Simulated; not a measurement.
# Mg2Ge (Fm-3m): spin-orbit coupling beyond the local functionals

Aim: the spin-orbit change of the gap of Mg2Ge (Fm-3m).

Method: density functionals with and without spin-orbit coupling, plane waves, PAW.

The database entry behind the starting cell differs from later determinations by our own check (0.1 to 0.3 % short, probably kX units), so it need not match the best structure at ambient conditions.

### 1. The structure

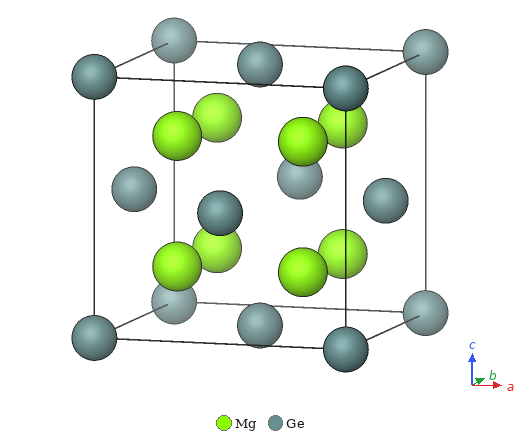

The cell as given, slightly off an axis (magnesium green, germanium teal). This picture shows the conventional cell, with its axes. Some periodic images of atoms are drawn too.

The cell and positions come from the Crystallography Open Database and are kept as given unless a step says otherwise.

### 2. HSE06, 4×4×4 mesh

This step: DFT, HSE06, plane waves, PAW; PAW set soft_1.

input.yaml reads:

```yaml
crystal:
  lattice:
    - [0.0, 3.189, 3.189]
    - [3.189, 0.0, 3.189]
    - [3.189, 3.189, 0.0]
  atoms:
    - { symbol: Mg, position: [0.25, 0.25, 0.25] }
    - { symbol: Mg, position: [0.75, 0.75, 0.75] }
    - { symbol: Ge, position: [0.0, 0.0, 0.0] }
kpoints:
  mp_grid: { grid: [4, 4, 4] }
  band_path:
    path:
      - [0.0, 0.0, 0.0]
      - [0.5, 0.0, 0.5]
      - [0.625, 0.25, 0.625]
      - [0.375, 0.375, 0.75]
      - [0.5, 0.5, 0.5]
      - [0.5, 0.25, 0.75]
    npoints: 1
hamiltonian:
  xc: hse06
  pseudopotentials: { kind: paw, paw: { folder: soft_1 } }
scf:
  occupations: { method: fixed }
  n_extra_bands: 5
output:
  eigenvalues: true
```

Started as:

```bash
> dft run input.yaml --threads 24 --pin off --max-ram 82944MiB --backend cuda --events-out ev --progress --plain --runs-dir out --devices 1 --max-vram 78GiB
```

Numbers of over 12 decimals in the logs are rounded to 6 here.

Log:

```text
scf.n_extra_bands = 5 over 17 filled bands (N_el = 34.0): the run solves 22 bands
GPUs: using 1 of 1 available (devices: 1).
Engine: dft, aarch64-unknown-linux-gnu
Pseudopotentials: kind: paw
Pseudopotential: Mg, paw, valence charge 10, recommended cutoff 420 eV (normal), soft_1/Mg.paw
Pseudopotential: Ge, paw, valence charge 14, recommended cutoff 420 eV (normal), soft_1/Ge.paw
Functional definition: HSE06
  parameter a = 0.25
  parameter omega = 0.11/bohr
  exchange = pbe_x - a*pbe_x_sr(omega) + a*exact_x_sr(omega)
  correlation = pbe_c
davidson cushion auto → on  (no smearing: the cushion is to keep the highest requested band from converging to the state above it; pin scf.eigensolver.cushion to override)
device memory: the entry about to start is reckoned to put 2.5 GiB on a device that reports 180.5 GiB free (of which the cap on the GPU budget leaves the run 78.0 GiB)
GPU FFT provider: cuFFT
GPU libraries: cuBLAS 13.8.1, cuFFT 12.4.0, cuSOLVER 12.3.2
GPU matrix products: emulated (plane waves: as basis.precision tells), large ones in fixed point in workspaces of 1.00 GiB
Crystal: 3 atoms, lattice volume = 64.862 Å³
Basis set: ecut = 420 eV, 1243 PW (Γ)
Bands: 22, of which v1, the nominal top of the filled ones, is band 17 counted from 1 (16 counted from 0)
Symmetry: 48 space group operations
Space group: Fm-3m (ITA 225), of the structure as read, at distance tolerance 4.0e-5 Å
k-points: 8 of 64
Non-local potential: Mg, projectors of the file, l = 0: 3, l = 1: 2, l = 2: 1
Non-local potential: Ge, projectors of the file, l = 0: 2, l = 1: 2, l = 2: 3, l = 3: 1
PAW form: soft (Blöchl's): semilocal exchange-correlation on the pseudo side does not see the compensation charge
PAW frozen core: Mg, regenerated for the run's functional, and the local potential with it (the file was generated under x = pbe(κ = 0.804, μ = 0.219515), c = pbe(β = 0.066725))
PAW frozen core: Ge, regenerated for the run's functional, and the local potential with it (the file was generated under x = pbe(κ = 0.804, μ = 0.219515), c = pbe(β = 0.066725))
PAW one-centre angular grid: Mg, 110 points (default); XC on 96 Gauss nodes
PAW one-centre angular grid: Ge, 590 points (default); XC on 64 Gauss nodes
Initial density: superposition of atomic densities (chi_scale 0.1, normalization cell, long waves kept (reshape's long-wave potential 0.00 eV rms))
Initial wavefunctions: pseudopotential atomic-orbital guess
GPU buffer pool allocated for 32768 grid points (all kernels)
GPU transforms: local potential and band sums: pruned to the plane-wave sphere, on 30×32×32
[...]
GPU buffer pool allocated for 32768 grid points (all kernels)
GPU transforms: local potential and band sums: pruned to the plane-wave sphere, on 30×32×32
Exchange kernel: α = 0.2500, screened, ω = 0.2079 Å⁻¹, Wigner–Seitz truncation, v(0) = 1039.1372 eV·Å³, q-mesh 4×4×4, nearest image of the exchange supercell L = 18.04 Å, pair-density grid 18×18×18, without the augmentation charges, whose exchange is taken in its separable form by FFT convolution over the k-point mesh (sized by the pseudopotential files, 25×25×25 at the most), smooth part of the exact exchange by density-matrix convolution in up to 1.54 GiB of GPU memory as planned if the GPU has room (build and FFT work areas not counted)
Frozen-core exchange: fock
SCF iter   1: F=—  HF=-8144.825833 eV  |F-HF|=—  |Δ(HF+E_count)|=         —  Δρ=5.11e-5  dr2=1.65e-6  ethr=8.42e-7  ⟨swp⟩=2.2  Hψ=394  notcnv=0
preconditioner: auto → none  [insulator: Δε(μ)=0.522 eV  Ē_g=9.084 eV  n_scr=14 (ndim 8)  ℏωp=13.0 eV  f_vac=0.032]
iter 2 solved again at ethr=1.19e-10 eV; its pass at ethr=3.42e-9 eV (dr2=4.06e-8 eV) is discarded
SCF iter   2: F=-8144.825833 eV  HF=-8144.825833 eV  |F-HF|=9.60e-8  |Δ(HF+E_count)|=   5.70e-7  Δρ=1.14e-5  dr2=7.23e-8  ethr=1.19e-10  ⟨swp⟩=2.1  Hψ=983  notcnv=0
SCF 3 converged in 2 iterations: F = -8144.825833 eV  dr2 = 7.23e-8
hybrid outer 2: dexx = +2.246e-7 eV, tail = 2.93e-7 eV, Δε = 3.74e-3 eV (about 5.30e-4 eV left of the loop's levels)
device memory: the entry about to start is reckoned to put 0.4 GiB on a device that reports 182.4 GiB free (of which the cap on the GPU budget leaves the run 78.0 GiB)
NSCF: frozen V_eff on 6 k-points
hybrid SCF converged: 2 outer / 7 inner (+6 warm-up), last move |dexx| = 2.25e-7 eV, tail = 2.93e-7 eV
Stability not checked: this state was not tested for a lower state beside it, because the functional holds exact exchange (a hybrid, or Hartree-Fock), whose exchange loop this test does not read (fock_operator; see scf.lower_state_search)
Free energy (F): -8144.825833 eV
Frozen-core exchange: fock
Harris-Foulkes:  -8144.825833 eV  (|F-HF|=9.60e-8)
Internal energy: -8144.825833 eV  (E = F + TS)
E sigma→0 (E₀):  -8144.825833 eV
Fermi energy:    6.638357 eV
--- Per-component energies (eV) ---
  E_band       = -957.462074
  E_kinetic    = 232.883651
  E_local      = -5705.005864  (includes V_loc(G=0)·N_el)
  E_nonlocal   = 605.631152
  E_hartree    = 2265.858081
  E_xc         = -101.725554
  E_vxc        = -108.325527  (∫ρ·V_xc dr)
  E_exx        = -156.848319  (= α·E_x^exact, valence–valence)
  E_paw        = -2482.652983  (= ΣΔE_a)
  E_vpaw       = -200.673184  (= ΣTr[D̂ρ^β])
  E_aug_tail   = -0.000317  (compensation charges beyond the density's cutoff)
  E_ewald      = -2802.530551
  E_core_change = -0.435129  (= ΣΔE_core)
  E_smearing   = -0.000000  (= −TS)
  E_closure    = -0.000000  (closes the sum)
  Σ components = -8144.825833   (vs F -8144.825833, Δ=0.00e0)
--- Band table (eV; the first three rows and the last of 8) ---
  k-point 0: bands = [... 13 lower, -4.1823, 6.6384, 6.6384, 6.6384, 8.3947, 10.0276, 10.0276, 10.0276, ... 1 higher]
  k-point 1: bands = [... 13 lower, -3.6165, 3.3953, 6.1549, 6.1549, 8.6686, 10.4886, 10.4886, 12.1871, ... 1 higher]
  k-point 2: bands = [... 13 lower, -2.7481, 1.2621, 5.8285, 5.8285, 8.2578, 9.9459, 9.9459, 12.1648, ... 1 higher]
  k-point 7: bands = [... 13 lower, -2.1720, 2.6017, 2.6017, 3.6907, 9.9252, 11.0805, 11.1110, 11.1110, ... 1 higher]
```

The job ended after 3.6 s (1 × NVIDIA GB200 (shared by 2 runs) with 24 threads of Arm Neoverse V2, shared host; peak memory 1.2 GiB; 10 s of CPU time).

This step gave:

```yaml
gap: 0.5214 eV
valence_top_at: Γ
conduction_bottom_at: X
least_direct_gap: 1.756 eV
exact_exchange_fraction: 0.25
```

The gap is indirect, with the least direct gap 1.23 eV higher.

### 3. HSE06+SOC, 4×4×4 mesh

Spin-orbit coupling can split or shift the edges; a non-collinear run measures by how much.

This step: DFT, HSE06 with spin-orbit coupling, plane waves, PAW; PAW set soft_1.

Changes to input.yaml since step 2:

```diff
@@ -22,6 +22,9 @@
   xc: hse06
-  pseudopotentials: { kind: paw, paw: { folder: soft_1 } }
+  pseudopotentials: { kind: paw_fr, paw: { folder: soft_1 } }
 scf:
-  occupations: { method: fixed }
-  n_extra_bands: 5
+  occupations: { method: fermi_dirac, width: 0.02 }
+  n_extra_bands: 10
+magnetization:
+  noncollinear: true
+  spin_orbit: true
 output:
```

Log:

```text
[...]
GPUs: using 1 of 1 available (devices: 1).
[...]
non-collinear run that drives no moment, with spin-orbit: no starting moment large enough to seed its density (crystal.atoms[].spin), no starting occupations that ask for one, no magnetisation constraint and no magnetic field, so the semilocal B_xc is pinned to zero
[...]
Crystal: 3 atoms, lattice volume = 64.862 Å³
Basis set: ecut = 420 eV, 1243 PW (Γ)
Bands: 44, of which v1, the nominal top of the filled ones, is band 34 counted from 1 (33 counted from 0)
Symmetry: 48 space group operations + 48 with time reversal
[...]
k-points: 8 of 64
Projection manifold: j_resolved (fully-relativistic pseudo-atomic orbitals)
[...]
SCF iter   1: F=—  HF=-8143.433694 eV  |F-HF|=—  |Δ(HF+E_count)|=         —  Δρ=3.41e-2  dr2=6.30e-1  dr2_m=0.00e0 (ungated)  ethr=1.00e-1  |M|=0.00e0 ∫|m|=0.00e0 μB  |m|>n=0.0e0 m-floor=0.0e0 τ_xc=0.0e0  β_m=0.30  ⟨swp⟩=6.4  Hψ=1170  notcnv=0
[...]
SCF iter   2: F=—  HF=-8143.400229 eV  |F-HF|=—  |Δ(HF+E_count)|=   3.35e-2  Δρ=2.15e-2  dr2=2.48e-1  dr2_m=0.00e0 (ungated)  ethr=1.85e-3  |M|=0.00e0 ∫|m|=0.00e0 μB  |m|>n=0.0e0 m-floor=0.0e0 τ_xc=0.0e0  β_m=0.52  ⟨swp⟩=5.1  Hψ=847  notcnv=0  defer=4
[...]
SCF iter   9: F=-8143.419501 eV  HF=-8143.419501 eV  |F-HF|=1.82e-11  |Δ(HF+E_count)|=  7.74e-10  Δρ=4.16e-7  dr2=6.41e-11  dr2_m=0.00e0 (ungated)  ethr=1.24e-11  |M|=0.00e0 ∫|m|=0.00e0 μB  |m|>n=0.0e0 m-floor=0.0e0 τ_xc=0.0e0  ⟨swp⟩=3.0  Hψ=801  notcnv=0
SCF 1 converged in 9 iterations: F = -8143.419501 eV  dr2 = 6.41e-11
[...]
Projection manifold: j_resolved (fully-relativistic pseudo-atomic orbitals)
[...]
Frozen-core exchange: fock
[...]
SCF 2 stopped early in 5 iterations: F = -8144.201182 eV  dr2 = 6.41e-6
hybrid outer 1: dexx = +7.338e-3 eV, tail = 7.40e-5 eV
[...]
Projection manifold: j_resolved (fully-relativistic pseudo-atomic orbitals)
[...]
Frozen-core exchange: fock
[...]
SCF 3 converged in 4 iterations: F = -8144.201196 eV  dr2 = 4.63e-9
[...]
NSCF: frozen V_eff on 6 k-points
[...]
Magnetization: |M| = 0.0000 μB,  M = (+0.0000, +0.0000, +0.0000) μB
Absolute magnetization: 0.0000 μB (∫|m|)
  site 0: m = (+0.0000, +0.0000, +0.0000) μB, |m| = 0.0000 μB  (R = 1.14 Å)
  site 1: m = (+0.0000, +0.0000, +0.0000) μB, |m| = 0.0000 μB  (R = 1.14 Å)
  site 2: m = (+0.0000, +0.0000, +0.0000) μB, |m| = 0.0000 μB  (R = 1.14 Å)
Free energy (F): -8144.201196 eV
Frozen-core exchange: fock
[...]
Internal energy: -8144.201195 eV  (E = F + TS)
E sigma→0 (E₀):  -8144.201196 eV
Entropy (-TS):   -0.000000 eV (-0.000 meV/atom)
Fermi energy:    6.929127 eV
[...]
--- Band table (eV; the first three rows and the last of 8) ---
  k-point 0: bands = [... 30 lower, 6.7066, 6.7066, 6.7066, 6.7066, 8.3950, 8.3950, 10.0173, 10.0173, ... 6 higher]
  k-point 1: bands = [... 30 lower, 6.0925, 6.0925, 6.2161, 6.2161, 8.6687, 8.6687, 10.4822, 10.4822, ... 6 higher]
  k-point 2: bands = [... 30 lower, 5.7676, 5.7676, 5.8876, 5.8876, 8.2580, 8.2580, 9.9442, 9.9442, ... 6 higher]
  k-point 7: bands = [... 30 lower, 2.6294, 2.6294, 3.6915, 3.6915, 9.9235, 9.9235, 11.0807, 11.0807, ... 6 higher]
```

It took 5.5 s on 1 × NVIDIA GB200 (shared by 2 runs) with 24 threads; peak memory 1.6 GiB.

This step gave:

* gap: 0.4531 eV
* valence top at: Γ
* conduction bottom at: X
* least direct gap: 1.688 eV
* exact-exchange fraction: 0.25

The gap stands −0.07 eV against HSE06.

### 4. Together

Times are wall times on 1 × NVIDIA GB200 (shared by 2 runs) with 24 threads of Arm Neoverse V2, shared host, good to a factor of about two.

| level | gap (eV) | with coupling (eV) | change (eV) | time | with coupling |
| --- | --- | --- | --- | --- | --- |
| HSE06 | 0.52 | 0.45 | −0.07 | 3.6 s | 5.5 s |

### 5. What came out

```
HSE06     : 0.52 eV
HSE06+SOC : 0.45 eV
```

What this shows: Spin-orbit coupling changes the gap by −0.07 eV and the least direct gap by −0.07 eV.

[Paths, hosts, dates, memory and timing lines, banners, echoed tables and standing remarks are left out of the program output.]

[Logs are printed without paths, hosts, clocks, repeated set-up lines and the standing remarks that a program may print on its own settings, such as how far it seeks lower states.]

[Runs of the session that timed out or met a known fault of the program may be left out.]

[Cells called generated may have been cut or substituted from an entry of the Crystallography Open Database or the Materials Project.]

[Hosts, paths, dates, database ids (printed as entryN), source tags and the programs' standing remarks are cut or masked in the printed files.]
